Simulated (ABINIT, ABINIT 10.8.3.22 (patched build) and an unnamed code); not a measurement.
## CaF2 (Fluorite): Bethe-Salpeter spectra with ABINIT

Wanted: excitons and ε₂ of CaF2 (Fluorite), with cost.

Main program and level: ABINIT 10.8.3.22 (patched build) and the unnamed code; LDA and many-body steps on it, plane waves.

## 1. The structure

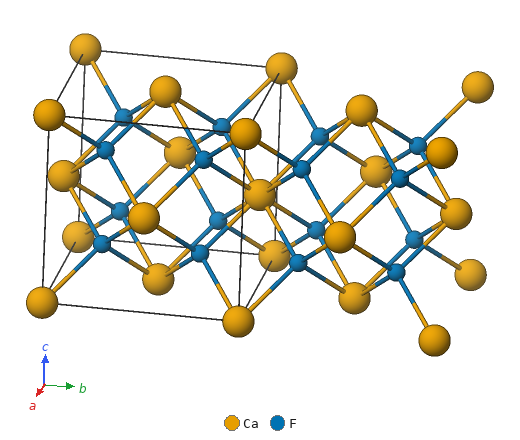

The cell as given, slightly off an axis (calcium orange, fluorine blue). 1×2×1 cells are drawn. This picture shows the conventional cell, with its axes. Some periodic images of atoms are drawn too.

The cell and positions come from the Crystallography Open Database and are kept as given unless a step says otherwise.

## 2. Empty states on the mesh, 4×4×4 mesh, 35 bands

This step: ABINIT 10.8.3.22 (patched build); DFT, LDA, plane waves, norm-conserving pseudopotentials.

The sums over transitions need many empty states on a uniform mesh; this step solves for them.

Contents of run.abi:

```
acell 3*1.0 Angstrom
rprim 
  0.000000000000 2.731000000000 2.731000000000
  2.731000000000 0.000000000000 2.731000000000
  2.731000000000 2.731000000000 -0.000000000000
ntypat 2
znucl 20 9
natom 3
typat 1 2 2
xred 
  0.000000000000 0.000000000000 0.000000000000
  0.250000000000 0.250000000000 0.250000000000
  0.750000000000 0.750000000000 0.750000000000
pp_dirpath "pseudos"
pseudos "Ca.upf, F.upf"
ecut 36
ngkpt 4 4 4
nshiftk 1
shiftk 0 0 0
kptopt 1
chksymbreak 0
iscf -2
irdden 1
istwfk *1
nband 35
nbdbuf 4
tolwfr 1e-09
nstep 60
prtvol 0
indata_prefix "in"
outdata_prefix "out"
tmpdata_prefix "tmp"
```

Run with:

```
$ abinit run.abi > log
```

Numbers of over 12 decimals in the logs are rounded to 6 here.

The program printed:

```text
.Version 10.8.3.22 of ABINIT. v10.8.2 released Aug 2026.

 Symmetries : space group Fm -3 m (#225); Bravais cF (face-center cubic)
[... echo of the input left out ...]
== DATASET  1 ==================================================================
-   mpi_nproc: 1, omp_nthreads: -1 (-1 if OMP is not activated)

--- !DatasetInfo
iteration_state: {dtset: 1, }
dimensions: {natom: 3, nkpt: 8, mband: 35, nsppol: 1, nspinor: 1, nspden: 1, mpw: 2874, }
cutoff_energies: {ecut:  36.0, pawecutdg:  -1.0, }
[...]
0.43939    0.43939    0.63485    0.63485    0.63485    0.85000    0.88703    0.88703
   0.95356    0.95356    0.95356    1.02255    1.02255    1.02255    1.24435    1.32130
   1.32130    1.32130    1.44458
 prteigrs : prtvol=0 or 1, do not print more k-points.

== END DATASET(S) ==============================================================
================================================================================

 -outvars: echo values of variables after computation  --------
            nband          35
             nkpt           8
          spgroup         225
 [... the other variables as echoed above ...]

 Calculation completed.
```

Numbers from this step:

| Quantity | Value |
| --- | --- |
| gap | 6.948 eV |
| k of the valence top | 0.5, 0.5, 0 |
| k of the conduction bottom | 0, 0, 0 |
| least direct gap | 7.206 eV |
| k points computed | 8 |
| lowest point of the top converged band, above the valence top | 30.64 eV |

On this mesh the gap is 6.948 eV.

The density comes from a self-consistent run that is not shown.

## 3. Screening, 4×4×4 mesh, 31 bands, screening to 98 eV

The RPA dielectric matrix is built and inverted for each q.

This step: RPA screening on LDA, plane waves, norm-conserving pseudopotentials.

run.abi, as its differences from that of step 2:

```diff
@@ -21,10 +21,11 @@
 chksymbreak 0
-iscf -2
-irdden 1
 istwfk *1
-nband 35
-nbdbuf 4
-tolwfr 1e-09
-nstep 60
-prtvol 0
+occopt 1
+irdwfk 1
+optdriver 3
+nband 31
+ecuteps 3.6
+inclvkb 2
+awtr 1
+symchi 1
 indata_prefix "in"
```

Run with:

```
$ abinit run.abi > log
```

The program printed:

```text
.Version 10.8.3.22 of ABINIT. v10.8.2 released Aug 2026.

 Symmetries : space group Fm -3 m (#225); Bravais cF (face-center cubic)
[... echo of the input left out ...]
== DATASET  1 ==================================================================
-   mpi_nproc: 1, omp_nthreads: -1 (-1 if OMP is not activated)

--- !DatasetInfo
iteration_state: {dtset: 1, }
dimensions: {natom: 3, nkpt: 8, mband: 31, nsppol: 1, nspinor: 1, nspden: 1, mpw: 2874, }
cutoff_energies: {ecut:  36.0, pawecutdg:  -1.0, }
[...]
--------------------------------------------------------------------------------
[... chi0 elements left out ...]
 For q-point:  0.000010 0.000020 0.000030
  dielectric constant =   2.2146
  dielectric constant without local fields =   2.3515

  Average fulfillment of the sum rule on Im[epsilon] for q-point    1 :     24.48  [%]
[... wings left out ...]
  q-point number  2        q = ( 0.250000, 0.000000, 0.000000) [r.l.u.]
--------------------------------------------------------------------------------
[... chi0 elements left out ...]
  Average fulfillment of the sum rule on Im[epsilon] for q-point    2 :     42.42  [%]

 [... 6 further q-points ...]
```

Numbers from this step:

- ε∞ with local fields, on this mesh, along the program's q direction: 2.215
- the same without local fields: 2.352
- plasma frequency: 28.50 eV
- plane waves in the screening matrix: 89

Local fields lower ε∞ by 6 %. On a Γ-centred mesh this coarse the value itself is usually too large, while a short band sum pulls it down.

## 4. Self-energy, 4×4×4 mesh, 31 bands, screening to 98 eV

The self-energy is evaluated for the states that the input lists, and the levels follow from it, in one-shot runs by the linearised quasiparticle equation.

This step: G0W0 on LDA, plane waves, norm-conserving pseudopotentials.

run.abi, as its differences from that of step 3:

```diff
@@ -24,8 +24,17 @@
 irdwfk 1
-optdriver 3
+optdriver 4
 nband 31
+gwcalctyp 0
+ecutsigx 36
+symsigma 1
+nkptgw 2
+kptgw 
+  0.5000000000 0.5000000000 0.0000000000
+  0.0000000000 0.0000000000 0.0000000000
+bdgw 
+  10 14
+  10 15
 ecuteps 3.6
-inclvkb 2
-awtr 1
-symchi 1
+irdscr 1
+ppmodel 1
 indata_prefix "in"
```

Run with:

```
$ abinit run.abi > log
```

The program printed:

```text
.Version 10.8.3.22 of ABINIT. v10.8.2 released Aug 2026.

 Symmetries : space group Fm -3 m (#225); Bravais cF (face-center cubic)
[... echo of the input left out ...]
== DATASET  1 ==================================================================
-   mpi_nproc: 1, omp_nthreads: -1 (-1 if OMP is not activated)

--- !DatasetInfo
iteration_state: {dtset: 1, }
dimensions: {natom: 3, nkpt: 8, mband: 31, nsppol: 1, nspinor: 1, nspden: 1, mpw: 2874, }
cutoff_energies: {ecut:  36.0, pawecutdg:  -1.0, }
[...]
Band     E0 <VxcDFT>   SigX SigC(E0)      Z dSigC/dE  Sig(E)    E-E0       E
[...]
14   9.815 -14.791  -7.132  -3.010   0.878  -0.139 -10.711   4.080  13.894
       15   9.815 -14.791  -7.132  -3.010   0.878  -0.139 -10.711   4.080  13.895

== END DATASET(S) ==============================================================
================================================================================

 -outvars: echo values of variables after computation  --------
           etotal      0.0000000000E+00
            nband          31
             nkpt           8
          spgroup         225
 [... the other variables as echoed above ...]

 Calculation completed.
```

Numbers from this step:

| Property | Result |
| --- | --- |
| G0W0 gap on the points computed | 10.88 eV |
| starting gap on the mesh | 6.948 eV |
| k of the valence top | 0.5, 0.5, 0 |
| k of the conduction bottom | 0, 0, 0 |
| least direct G0W0 gap on the computed points | 11.18 eV |

The gap on the mesh goes from 6.95 eV to 10.88 eV, a correction of +3.94 eV.

The gap opens by 3.936 eV; the next steps shift the empty bands rigidly by 3.936 eV.

## 5. RPA with local fields (no direct term)

Light makes an electron and a hole together. The Bethe-Salpeter equation adds their screened attraction and their exchange, in a window of bands around the gap.

This step: Bethe-Salpeter equation on LDA with a scissors shift, plane waves, norm-conserving pseudopotentials.

run.abi, as its differences from that of step 4:

```diff
@@ -24,17 +24,19 @@
 irdwfk 1
-optdriver 4
-nband 31
-gwcalctyp 0
-ecutsigx 36
-symsigma 1
-nkptgw 2
-kptgw 
-  0.5000000000 0.5000000000 0.0000000000
-  0.0000000000 0.0000000000 0.0000000000
-bdgw 
-  10 14
-  10 15
+optdriver 99
+bs_calctype 1
+mbpt_sciss 3.936 eV
+bs_loband 7
+nband 18
+bs_exchange_term 1
+bs_coulomb_term 0
+bs_coupling 0
+bs_algorithm 2
+bs_freq_mesh 0 17 0.1 eV
+zcut 0.15 eV
 ecuteps 3.6
+ecutwfn 18
+inclvkb 2
 irdscr 1
-ppmodel 1
+bs_haydock_niter 300
+bs_haydock_tol -0.02 0
 indata_prefix "in"
```

Run with:

```
$ abinit run.abi > log
```

The program printed:

```text
.Version 10.8.3.22 of ABINIT. v10.8.2 released Aug 2026.

 Symmetries : space group Fm -3 m (#225); Bravais cF (face-center cubic)
[... echo of the input left out ...]
== DATASET  1 ==================================================================
-   mpi_nproc: 1, omp_nthreads: -1 (-1 if OMP is not activated)

--- !DatasetInfo
iteration_state: {dtset: 1, }
dimensions: {natom: 3, nkpt: 8, mband: 18, nsppol: 1, nspinor: 1, nspden: 1, mpw: 1008, }
cutoff_energies: {ecut:  18.0, pawecutdg:  -1.0, }
electrons: {nelect:   2.40000000E+01, charge:   0.00000000E+00, occopt:   1.00000000E+00, tsmear:   1.00000000E-02, }

 Exciton: Calculation of dielectric properties by solving the Bethe-Salpeter equation
 in frequency domain and reciprocal space on a transitions basis set.
 Based on a program developed by L. Reining, V. Olevano, F. Sottile,
 S. Albrecht, and G. Onida. Incorporated in ABINIT by M. Giantomassi.

.Using double precision arithmetic ; gwpc =  8

[... cell and pseudopotentials left out ...]
--------------------------------------------------------------------------------

 ==== K-mesh for the wavefunctions ====
 Number of points in the irreducible wedge :     8
[... list of points left out ...]
 Together with 48 symmetry operations and time-reversal symmetry
 yields    64 points in the full Brillouin Zone.

 ==== Q-mesh for the screening function ====
 Number of points in the irreducible wedge :     8
[... list of points left out ...]
 Together with 48 symmetry operations and time-reversal symmetry
 yields    64 points in the full Brillouin Zone.

 vcoul_init : cutoff-mode = AUXILIARY_FUNCTION
 q-points for optical limit:   1
     1)      0.000010    0.000020    0.000030
 setmesh: FFT mesh size selected  =    24x   24x   24
          total number of points  =        13824

 ==== Fundamental parameters for the solution of the Bethe-Salpeter equation: ====
 Algorithm: Haydock technique.
 Dimension of the v, W matrices,  npweps  = 89
 Cutoff for the wavefunctions,    npwwfn  = 965
 Number of k-points in the IBZ,   nkibz   = 8
 Highest empty band included,     nband   = 18
 === Spin UP ===
 Number of resonant transitions          2304
 Lowest occupied state                   7
 Highest occupied state                  12
 Lowest unoccupied state                 13
 Highest unoccupied state                18
 Minimum frequency [eV]           Emin    =   0.00
 Maximum frequency [eV]           Emax    =  17.00
 Frequency step [eV]              dE      =   0.10
 Lorentzian broadening [eV]       eta     =   0.15
 RPA L0 with KS energies and KS wavefunctions
 Scissors operator energy [eV] =          3.94
 Local fields effects (v term) included
 Excitonic effects (W term) excluded
 Resonant-only calculation (Hermitian case)

 Calculating epsilon_Macro(q-->0,w), along the following directions:
 q = (  0.948440  0.000000  0.000000) [r.l.u.]
 q = (  0.000000  0.948440  0.000000) [r.l.u.]
 q = (  0.000000  0.000000  0.948440) [r.l.u.]
 q = (  0.000000  0.821374  0.821374) [r.l.u.]
 q = (  0.821374  0.000000  0.821374) [r.l.u.]
 q = (  0.821374  0.821374  0.000000) [r.l.u.]
 Number of electrons calculated from density =   23.9626; Expected =   24.0000
 average of density, n =  0.087165
 r_s =    1.3991
 omega_plasma =   28.4791 [eV]

. Writing resonant excitonic Hamiltonian on file out_BSR; file size=   0.04 [Gb].
 Writing KS-RPA macroscopic dielectric function without local fields to file: out_RPA_NLF_MDF
 Writing GW-RPA macroscopic dielectric function without local fields to file: out_GW_NLF_MDF
 >>> Haydock algorithm converged twice within haydock_tol=  -2.00E-02 after 105 iterations.
 >>> Haydock algorithm converged twice within haydock_tol=  -2.00E-02 after 101 iterations.
 >>> Haydock algorithm converged twice within haydock_tol=  -2.00E-02 after 106 iterations.
 >>> Haydock algorithm converged twice within haydock_tol=  -2.00E-02 after 106 iterations.
 >>> Haydock algorithm converged twice within haydock_tol=  -2.00E-02 after 101 iterations.
 >>> Haydock algorithm converged twice within haydock_tol=  -2.00E-02 after 106 iterations.
 Writing EXC Macroscopic dielectric function to file: out_EXC_MDF

 Macroscopic dielectric function:
 omega [eV] <KS_RPA_nlf>  <GW_RPA_nlf>  <BSE>
   0.0000   1.8156   0.0000   1.5924   0.0000   1.5880   0.0000
   0.1000   1.8157   0.0002   1.5924   0.0001   1.5881   0.0001
   0.2000   1.8159   0.0005   1.5925   0.0002   1.5882   0.0002
   0.3000   1.8163   0.0007   1.5927   0.0003   1.5883   0.0003
   0.4000   1.8168   0.0009   1.5929   0.0003   1.5885   0.0003
   0.5000   1.8175   0.0012   1.5931   0.0004   1.5887   0.0004
   0.6000   1.8184   0.0014   1.5934   0.0005   1.5891   0.0005
   0.7000   1.8194   0.0016   1.5938   0.0006   1.5894   0.0006
   0.8000   1.8206   0.0019   1.5942   0.0007   1.5898   0.0007
   0.9000   1.8219   0.0021   1.5947   0.0008   1.5903   0.0008

== END DATASET(S) ==============================================================
================================================================================

 -outvars: echo values of variables after computation  --------
           etotal      0.0000000000E+00
            nband          18
             nkpt           8
          spgroup         225
 [... the other variables as echoed above ...]

 Calculation completed.
```

This step gave:

- direct gap of the transition levels: 11.14 eV
- transitions in the window: 2304

The ε₂ has structure finer than the step of the table below, so its rows give means over 1 eV, whole bins alone (the curve runs from 0 to 16.9 eV). Peaks (eV: height): BSE 12.7: 1.89, 14.1: 5.09, 14.7: 4.80, 16.5: 2.58; no electron-hole interaction 12.7: 2.12, 14.0: 5.09, 14.7: 4.74, 16.5: 2.17; Kohn-Sham, no shift 8.8: 2.15, 10.0: 5.06, 10.7: 4.69, 12.5: 2.18.

Mean over the three Cartesian directions of q; broadening 0.15 eV; transition window only. Limits: finite bands, cutoff and mesh; coarse k mesh. The ε₂ by photon energy; means over each step:

```csv
photon energy (eV),BSE,no electron-hole interaction,"Kohn-Sham, no shift"
1,8.5e-4,8.6e-4,0.00235
2,0.00176,0.00180,0.00502
3,0.00277,0.00284,0.00842
4,0.00399,0.00409,0.0133
5,0.00551,0.00566,0.0216
6,0.00755,0.00776,0.0413
7,0.0104,0.0108,0.254
8,0.0150,0.0155,0.252
9,0.0229,0.0238,1.61
10,0.0429,0.0450,4.00
11,0.250,0.262,3.53
12,0.261,0.291,2.16
13,1.55,1.76,1.08
14,3.88,4.03,0.214
15,3.47,3.48,0.0794
16,2.30,2.11,0.0383
```

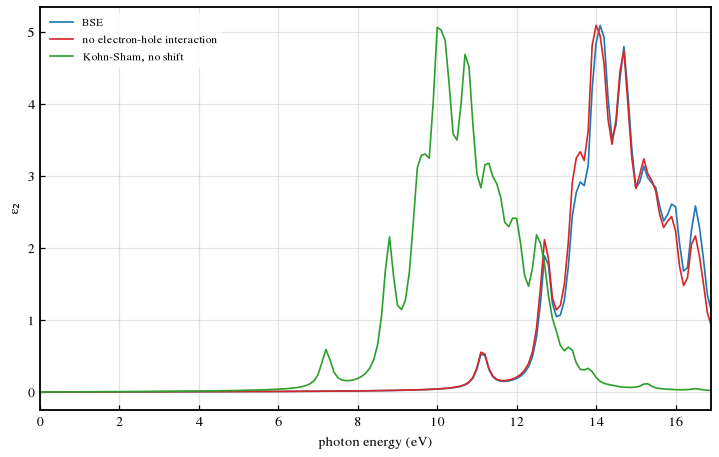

ε₂, plotted against photon energy.

## 6. Dielectric constant by perturbation theory

This step: unnamed code; DFT, LDA, linear response to an electric field, plane waves, PAW.

The response to a uniform field gives ε∞, a yardstick for the screening that GW builds on its mesh.

Contents of input.yaml:

```yaml
crystal:
  lattice:
    - [0.0, 2.731, 2.731]
    - [2.731, 0.0, 2.731]
    - [2.731, 2.731, 0.0]
  atoms:
    - { symbol: Ca, position: [0.0, 0.0, 0.0] }
    - { symbol: F, position: [0.25, 0.25, 0.25] }
    - { symbol: F, position: [0.75, 0.75, 0.75] }
kpoints:
  mp_grid: { grid: [8, 8, 8] }
hamiltonian:
  xc: lda
scf:
  occupations: { method: fixed }
dielectric: {}
```

Run with:

```
$ dft run input.yaml --threads 1 --pin off --max-ram 1382MiB --backend cpu --events-out ev --progress --plain --runs-dir out
```

The program printed:

```text
Engine: dft, aarch64-unknown-linux-gnu
Pseudopotentials: kind: paw
Pseudopotential: Ca, paw, valence charge 10, recommended cutoff 420 eV (normal), Ca.paw
Pseudopotential: F, paw, valence charge 7, recommended cutoff 420 eV (normal), F.paw
Functional definition: SPW92
  exchange = slater_x
  correlation = pw_c
Crystal: 3 atoms, lattice volume = 40.738 Å³
[...]
0.00000    2.36358    0.00000
         0.00000   -0.00000    2.36358
    site 1:
        -1.18179   -0.00000    0.00000
        -0.00000   -1.18179   -0.00000
         0.00000    0.00000   -1.18179
    site 2:
        -1.18179   -0.00000    0.00000
        -0.00000   -1.18179   -0.00000
         0.00000    0.00000   -1.18179
  Z* charge neutrality: 1.493e-5 e pre-enforcement
  k-mesh period / interband length: 30.9 Å / 0.88 Å = 34.94 at k = (0.0000, 0.0000, 0.0000), direct gap 7.184 eV — 14 or more, which is no proof of convergence
[key lines of the parts left out:]
SCF converged after 7 iterations
Free energy (F): -3366.591874 eV
Fermi energy:    2.890568 eV
```

Run time: 12 s. Hardware: 1 thread; peak memory 0.35 GiB.

The field response gives a mean ε∞ of 2.32, which the model screening below takes as its input.

(Continued in part 2 of 2.)

[Paths, hosts, dates, memory and timing lines, banners, echoed tables and standing remarks are left out of the program output.]

[Logs are printed without paths, hosts, clocks, repeated set-up lines and the standing remarks that a program may print on its own settings, such as how far it seeks lower states.]

[Runs of the session that timed out or met a known fault of the program may be left out.]

[Hosts, paths, dates, database ids (printed as entryN), source tags and the programs' standing remarks are cut or masked in the printed files.]

[G0W0 gaps are taken among the corrected bands and points alone; a level outside them can change the order at an edge.]

[Where the unnamed code stands beside ABINIT at settings called matched, ABINIT's density can come from a denser mesh and the files from another edition; pairs whose starting gaps differed by over 0.03 eV were left out, so agreement reads better than it is.]
